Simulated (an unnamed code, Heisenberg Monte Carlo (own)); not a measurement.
# From J_ij to an ordering temperature, by hand: VPt3

Given the computed couplings of VPt3, work out by hand what they imply, and check the program's own numbers.

Method: LDA; plane-wave spin-polarised DFT, collinear, default PAW files, exchange couplings from one run's states, in the unnamed code.

In doubt: couplings from runs with rigid moments are approximate, which bears on exchange couplings and what follows from them.

### Step 1. The starting structure

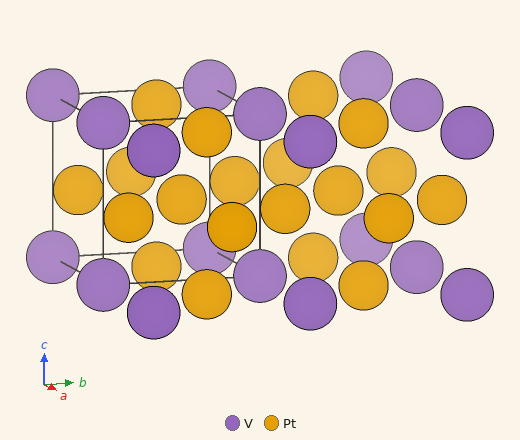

The cell as given, slightly off an axis (vanadium purple, platinum orange). 2×2×1 cells are drawn. Some periodic images of atoms are drawn too.

### Step 2. What the run gave

Contents of input.yaml:

```yaml
crystal:
  lattice:
    - [3.87, 0.0, 0.0]
    - [0.0, 3.87, 0.0]
    - [0.0, 0.0, 3.87]
  atoms:
    - { symbol: V, position: [0.0, 0.0, 0.0], spin: 1.3 }
    - { symbol: Pt, position: [0.0, 0.5, 0.5] }
    - { symbol: Pt, position: [0.5, 0.0, 0.5] }
    - { symbol: Pt, position: [0.5, 0.5, 0.0] }
magnetization:
  spin_polarized: true
kpoints:
  mp_grid: { grid: [10, 10, 10] }
  band_path:
    path:
      - [0.0, 0.0, 0.0]
      - [0.0, 0.5, 0.0]
      - [0.5, 0.5, 0.0]
      - [0.0, 0.0, 0.0]
      - [0.5, 0.5, 0.5]
      - [0.0, 0.5, 0.0]
      - [0.5, 0.5, 0.5]
    npoints: 11
hamiltonian:
  xc: lda
scf:
  occupations: { method: fermi_dirac, width: 0.05 }
  lower_state_search: "off"
output:
  write_bands: true
  eigenstates:
    nscf_kmesh: { grid: [12, 12, 12] }
    top_band: c68
    exchange_couplings: { magnetic: [{ species: V }] }
checkpoint:
  read: ground.run
```

Run with:

```sh
dft run input.yaml --threads 2 --pin off --max-ram 5120MiB --backend cpu --events-out ev --progress --plain --runs-dir out
```

Numbers of over 12 decimals in the logs are rounded to 6 here.

What it wrote:

```text
[...]
k-point 0 ↑: bands = [... 30 lower, 22.6452, 22.6452, 23.1344, 23.1344, 23.6978, 23.6978, 23.6978, 24.0096, ... 3 higher]
  k-point 1 ↑: bands = [... 30 lower, 21.9890, 22.6456, 22.9572, 23.0738, 23.2688, 23.2688, 23.4560, 23.6969, ... 3 higher]
  k-point 2 ↑: bands = [... 30 lower, 21.6105, 21.9095, 22.6466, 22.8222, 22.8222, 22.8722, 22.9247, 23.6950, ... 3 higher]
  k-point 55 ↓: bands = [... 30 lower, 21.8504, 21.8504, 22.1285, 22.1285, 22.1285, 23.7825, 23.7825, 23.7825, ... 3 higher]
[key lines of the parts left out:]
SCF converged after 2 iterations
Magnetization: 1.2337 μB (34.1168 up, 32.8832 down)
Free energy (F): -39597.182050 eV
Fermi energy:    22.334904 eV
```

Elapsed: 13 min, on 2 threads of Arm Neoverse V2, shared host; peak memory 3.3 GiB.

This run about the ferromagnetic state, at constrained moments, gave the couplings below. The convention is E = −Σ J_ij e_i·e_j over ordered pairs of unit vectors, so every pair counts twice and J > 0 favours parallel moments. The V atoms that carry the moments see the same couplings, so one of them stands for all; s is +1 for neighbours whose moment is parallel in this state and −1 for opposed ones.

| distance (Å) | neighbours z | s | J (meV) |
| --- | --- | --- | --- |
| 3.87 | 6 | +1 | 2.93 |
| 5.47 | 12 | +1 | 6.81 |
| 6.70 | 8 | +1 | -0.935 |
| 7.74 | 6 | +1 | 0.578 |
| 8.65 | 24 | +1 | 0.188 |
| 9.48 | 24 | +1 | -0.0949 |

Shells beyond 9.48 Å are left out: from this cut on the running sum stays, over the next shells, within 2.5 % of the sum out to 10.9 Å, so closeness to the program's value is partly built in; the exercise shows the formula.

### Step 3. The molecular field

Replace the neighbours of one spin by their thermal mean, ⟨e_j⟩ = s_j m ẑ. Since each pair enters the energy twice, the spin feels E = −h e_z with h = 2 J₀ m and J₀ = Σ z s J. A classical unit vector in this field has m = L(h/k_BT), and the Langevin function starts as L(x) ≈ x/3. A solution with m ≠ 0 first appears where 2 J₀/(3 k_BT) = 1.

| distance (Å) | z × s × J | term (meV) | running J₀ (meV) | 2 J₀/3k_B (K) |
| --- | --- | --- | --- | --- |
| 3.87 | 6 × (+1) × (2.93) | 17.6 | 17.6 | 136 |
| 5.47 | 12 × (+1) × (6.81) | 81.7 | 99.3 | 768 |
| 6.70 | 8 × (+1) × (-0.935) | -7.48 | 91.8 | 710 |
| 7.74 | 6 × (+1) × (0.578) | 3.47 | 95.3 | 737 |
| 8.65 | 24 × (+1) × (0.188) | 4.51 | 99.8 | 772 |
| 9.48 | 24 × (+1) × (-0.0949) | -2.28 | 97.5 | 754 |

With k_B = 0.08617 meV/K: T = 2 × 97.52 / (3 × 0.08617) = 754 K. The program, summing all shells, gives 757 K.

### Step 4. Spin waves

A small precession e_i ∝ exp(iq·R_i) about the ferromagnet obeys ħω(q) = (2g/μ)[J(0) − J(q)], without damping, with g = 2, μ = 1.266 the moment in Bohr magnetons that a rotation carries, and J(q) = Σ J cos(q·R). At the point M, q = (0.500, 0.500, 0.000) in fractions of the reciprocal vectors:

| distance (Å) | z | Σ cos(q·R) | (z − Σ cos) × J (meV) |
| --- | --- | --- | --- |
| 3.87 | 6 | -2.00 | 23.4 |
| 5.47 | 12 | -4.00 | 109 |
| 6.70 | 8 | 8.00 | 0 |
| 7.74 | 6 | 6.00 | 0 |
| 8.65 | 24 | -8.00 | 6.02 |
| 9.48 | 24 | -8.00 | -3.04 |

The sum is 135 meV, so ħω = 4 × 135.4 / 1.266 = 428 meV. The program's branch has 426 meV there.

### Step 5. Spin-wave stiffness

For small q, 1 − cos(q·R) ≈ (q·R)²/2, and the mean over directions gives q²R²/6. So ħω = D q² with D = (4/μ) Σ z J R²/6 = 1430 meV Å² from the listed shells; the program's fit gives 1431 meV Å². The two agree.

### Step 6. Summary of results

* J₀ from the table: 97.5 meV
* mean-field temperature by hand: 754 K
* mean-field temperature of the program: 757 K
* magnon at M, by hand and by the program: 428 and 426 meV
* spin-wave stiffness, by hand and by the program: 1430 and 1431 meV Å²

In words: The table gives J₀ = 97.5 meV and a mean-field temperature of 754 K, 0.28 % from the program's value. Summed by distance, the neighbours at 5.47 Å support the order most, with 81.7 meV. The negative terms, 2 of 6, work against the order and lower J₀ by 9.76 meV together. Fluctuations lower the estimate: 620 K by Tyablikov, 589 K by Monte Carlo (own code), smoothed heat-capacity peak and 665 K by its susceptibility peak, against 757 K in mean field.

What this leaves open: Couplings at another state differ pair by pair by 23 % of their summed size (both at rigid moments); this tests the other formula, not the couplings tabled. In sibling runs with other settings (the kind of rotation; 1 of 1 at rigid moments) this order has 601 K in mean field. This exercise is set only for crystals whose listed pairs give the program's mean-field value within 4 %, so that agreement is no test of the method. Temperatures are for classical spins of fixed length. The cell is a database entry; whether it is the phase that this substance takes at low temperature was not checked, so the results belong to this structure alone. The program's own search for lower states was off in the run that this rests on.

[Logs and program files are shortened in this print: banners, set-up blocks, solver, clock and traceback lines can be left out without a mark of their own.]

[Logs are printed without paths, hosts, clocks, repeated set-up lines and the standing remarks that a program may print on its own settings, such as how far it seeks lower states.]

[Hosts, paths, dates, database ids (printed as entryN), source tags and the programs' standing remarks are cut or masked in the printed files.]

[Where a cell is said to come from a database of computed structures, the database is the Materials Project.]
